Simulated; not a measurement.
**Run report: Si2H4Cl2OF2, single-point calculation**

System: Si2H4Cl2OF2.
Method: RKS PBE0-D4/def2-TZVPP.

The geometry is a transition state. The reaction was set up to form Si1–Cl8 and O2–H7 and to break Si1–O2 and H7–Cl8 (atoms counted from 1 in the order of the input); sticks are drawn by distance alone. The geometry comes from this level: PBE0-D4/def2-TZVP.

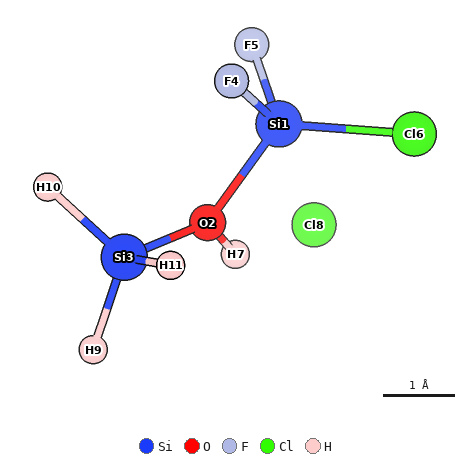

**Figure 1.** The input geometry (ball-and-stick view, seen at a tilt; atoms are numbered from 1 in the order of the input). Bond lengths as drawn: Cl–Si 2.02 Å, F–Si 1.57 to 1.61 Å, H–O 1.12 Å, H–Si 1.47 to 1.48 Å and O–Si 1.71 to 1.73 Å.

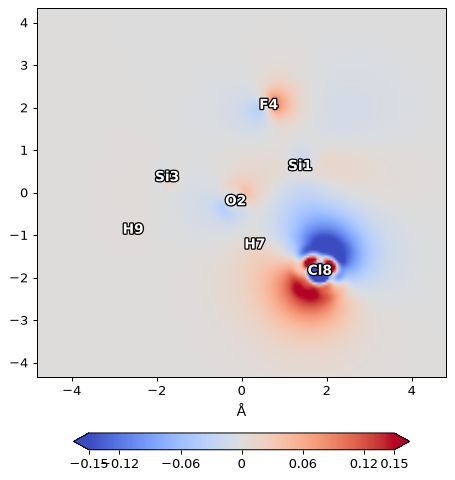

**Figure 2.** The HOMO on the plane of atoms Si3, O2 and H7 (values in Å⁻³ᐟ²; the overall sign is arbitrary). Its energy is −8.53 eV.

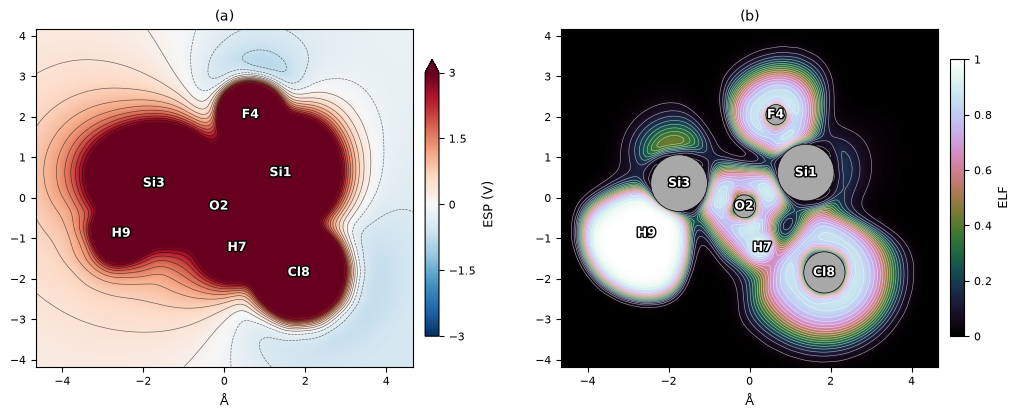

**Figure 3.** (a) electrostatic potential; (b) ELF on the plane of atoms Si1, O2 and Si3. Grey discs, where drawn, cover atomic cores. Si1···Cl8 (2.51 Å): the ELF peaks at about 0.85 between the atoms. Si–H (1.48 Å): the ELF climbs to about 1 towards the hydrogen.

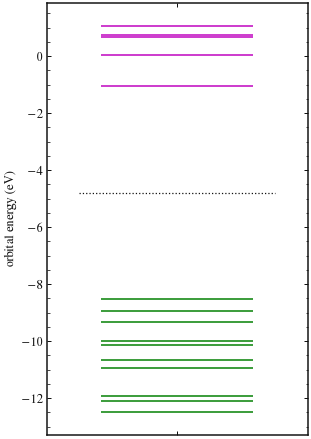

**Figure 4.** Orbital energies near the frontier; the dotted line parts filled from empty levels, and levels within 0.02 eV of each other stand side by side. Highest filled −8.53 eV, lowest empty −1.04 eV, 7.49 eV apart.

The input and output of the run follow.

### The input
```yaml
crystal:
  periodic: [false, false, false]
  atoms:
    - {symbol: Si, position_ang: [-0.461479, 0.522027, 1.207927]}
    - {symbol: O, position_ang: [0.222842, 0.245454, -0.356330]}
    - {symbol: Si, position_ang: [0.265554, -1.148095, -1.349371]}
    - {symbol: F, position_ang: [-1.051961, -0.974399, 1.262811]}
    - {symbol: F, position_ang: [-1.805456, 1.335557, 1.281244]}
    - {symbol: Cl, position_ang: [0.741500, 0.495601, 2.826241]}
    - {symbol: H, position_ang: [0.613988, 1.284304, -0.473615]}
    - {symbol: Cl, position_ang: [0.600196, 2.655973, 0.428016]}
    - {symbol: H, position_ang: [1.045487, -0.701485, -2.522142]}
    - {symbol: H, position_ang: [-1.122080, -1.498318, -1.705717]}
    - {symbol: H, position_ang: [0.951411, -2.216620, -0.599063]}
basis:
  gaussian: {orbitals: def2-TZVPP}
hamiltonian: {xc: pbe0, dispersion: d4}
output: {orbitals: {seedname: orbitals}}
```

Run as:
```bash
dft run in.yaml --threads 4 --pin off --events-out ev --progress --plain --max-ram 66560MiB --backend cuda --devices 0, --max-vram 37GiB
```

### The program's output
```
Functional definition: PBE0
  name "PBE0"
  cite "Adamo & Barone, J. Chem. Phys. 110, 6158 (1999) doi:10.1063/1.478522"
  cite "Perdew, Burke & Ernzerhof, Phys. Rev. Lett. 77, 3865 (1996) doi:10.1103/PhysRevLett.77.3865"
  parent pbe
  parameter a = 0.25
  parameter kappa = 0.804
  parameter beta = 0.06672455060314922
  exchange = (1 - a)*pbe_x(kappa = kappa, mu = beta*pi^2/3) + a*exact_x
  correlation = pbe_c(beta = beta)
1931 factors; their error is unknown
mean field evaluation 1: about -48330.4639 eV, gradient 6.1e1 eV
mean field evaluation 2: about -48324.6046 eV, gradient 8.7e1 eV
mean field evaluation 4: about -48335.5945 eV, gradient 3.3e0 eV
mean field evaluation 8: about -48335.6149 eV, gradient 6.4e-2 eV
mean field evaluation 16: about -48335.7342 eV, gradient 8.1e-5 eV
mean field -48335.73415158 eV, -1776.3054669333 hartree, gradient 8.1e-5 eV, S^2 0.000000; 0 other end points of the search recorded, 0 dependent functions left out
reference -48335.73418720 eV, -1776.3054682421 hartree; 46, 46 occupied and 271, 271 virtual orbitals, 1931 factors
Total energy: -48336.04835900 eV, -1776.3170138431 hartree
```

### Summary

| quantity | value |
| --- | --- |
| outcome | converged |
| total energy | −48336.0484 eV |
| mean-field energy | −48335.7342 eV |
| dispersion energy | −0.3142 eV |
| SCF solution under orbital rotations | stable |
| HOMO | −8.53 eV |
| LUMO | −1.04 eV |
| hardware | 4 CPU threads and a GPU, shared host |
| wall time | 4.4 s (CPU time 3.4 s) |
| peak memory | 0.85 GiB |

Hardware used: one NVIDIA H100 GPU, with 4 threads of AMD EPYC 7R13. The machine and GPU were shared with other jobs. The program was a development build.
